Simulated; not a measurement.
# SmMg3: what the fields show

Input file:

```
crystal:
  lattice:
    - [0.0, 3.6855, 3.6855]
    - [3.6855, 0.0, 3.6855]
    - [3.6855, 3.6855, 0.0]
  atoms:
    - { symbol: Sm, position: [0.0, 0.0, 0.0], spin: 5.0 }
    - { symbol: Mg, position: [0.75, 0.75, 0.75] }
    - { symbol: Mg, position: [0.25, 0.25, 0.25] }
    - { symbol: Mg, position: [0.5, 0.5, 0.5] }
hamiltonian:
  xc: pbe
  pseudopotentials: { kind: paw }
magnetization:
  spin_polarized: true
kpoints:
  mp_grid: { grid: [6, 6, 6] }
scf:
  occupations: { method: fermi_dirac, width: 0.05 }
output:
  forces: true
  stress: true
  eigenvalues: true
  write_density: true
  write_potential: true
  elf: true
  volumetric_format: npy
```

Run with:

```sh
dft run input.yaml --threads 2 --pin off --max-ram 5120MiB --backend cpu --events-out ev --progress --plain --runs-dir out
```

Below, planes, directions and counts refer to the conventional cell (a = 7.37 Å, b = 7.37 Å, c = 7.37 Å, α = 90.00°, β = 90.00°, γ = 90.00°).

Space group Fm-3m; the SCF solution may not be the lowest one; no Hubbard U on the f states and no spin–orbit coupling; the program warned that an open shell was started evenly filled; spin-polarised.

The calculation used an electronic-structure code, Kohn-Sham DFT of a periodic cell, PBE, built-in PAW.

Core electrons are frozen (PAW), and the valence fields are smoothed inside the atomic spheres.

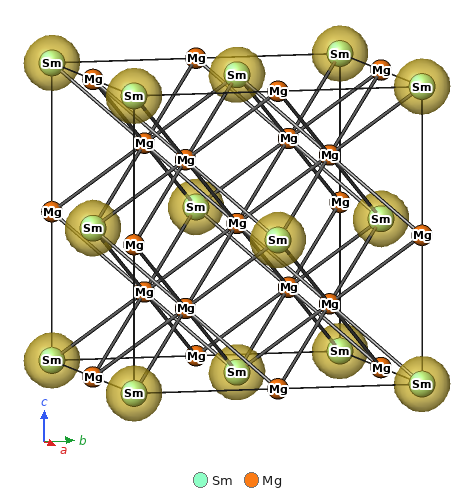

Figure 1. Isosurfaces of the magnetisation density (up minus down) at +1 (yellow) and −1 e/Å³ (cyan), seen slightly off an axis. Sticks mark near contacts.

### Where is the spin, and how is it ordered?

The spin density sits on Sm: +5.7 μB (×4) in one cell of 16 atoms: parallel moments, as they must be, since the calculation's own cell holds one magnetic site. The cell of the calculation (4 atoms) carries 5.8 μB of net spin moment. Only one sign reaches the isovalue.

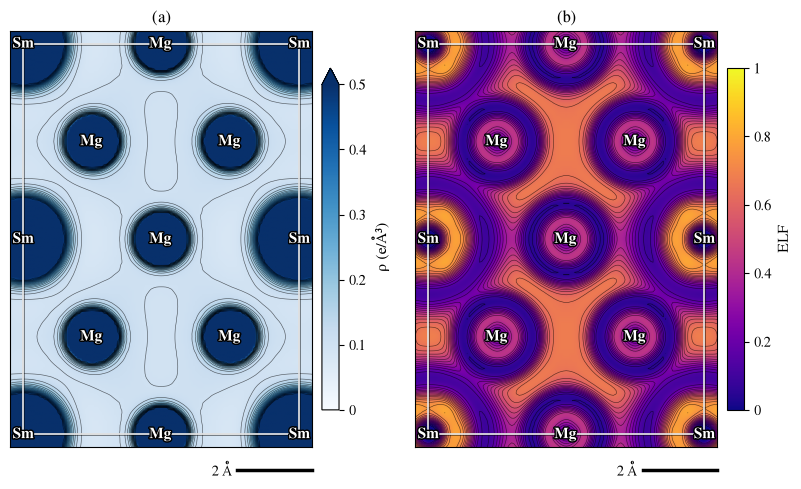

Figure 2. (a) valence charge density (pseudo); (b) electron localisation function on the (110) plane of the conventional cell.

### Read the bonding off the picture.

Atoms in the plane: Sm and Mg.
Mg–Mg (3.19 Å): ρ is about 0.11 e/Å³ halfway; the ELF peaks at about 0.65 between the atoms.
Sm–Mg (3.19 Å): the density is about 0.11 e/Å³ at the midpoint, with its minimum of 0.1 e/Å³ about 1.8 Å from Sm; the ELF is about 0.15 at the midpoint: no shared electron pair shows on this line.
Between the atoms the lowest density in this plane is 0.08 e/Å³.
The features right at Sm lie inside the PAW spheres, where the map follows smoothed inner orbitals and isn't to be read closely.

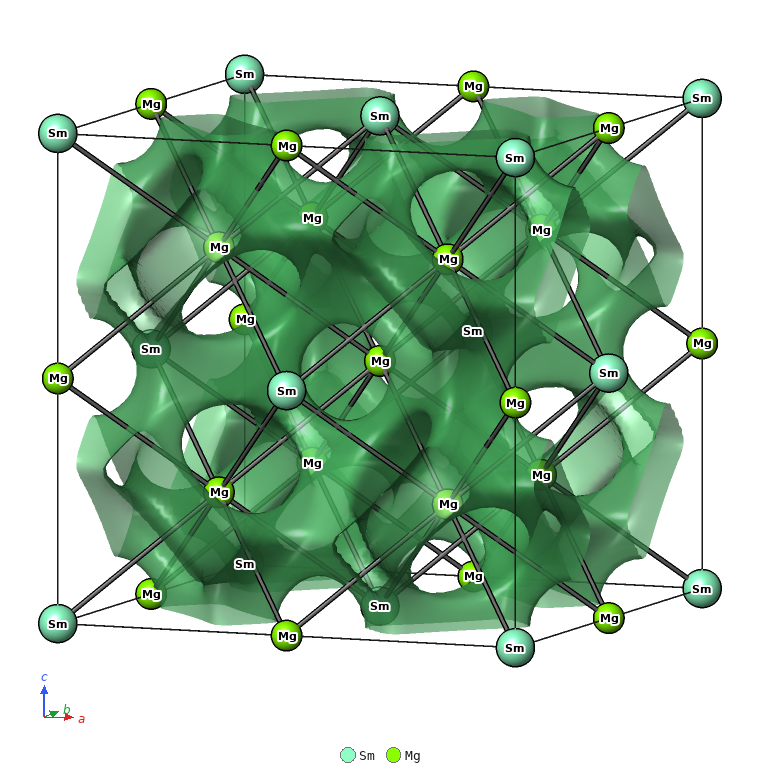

Figure 3. Isosurface of the ELF at 0.55 (green), seen slightly off an axis. Only the valence region is drawn (cores and ρ < 0.01 e/Å³ removed). Sticks mark near contacts.

### Where are the electrons localised?

At this value the surface marks out one network that runs through the whole crystal, counted in one cell of 16 atoms. Regions shared between cells count once.

Cost: the PBE single point behind this (4 atoms in its input) took 2.4 s of wall time on 2 threads of AMD EPYC 9B45 (Zen 5), with a peak memory of 0.45 GiB. The host was shared, so the time is rough. The program was a development build.
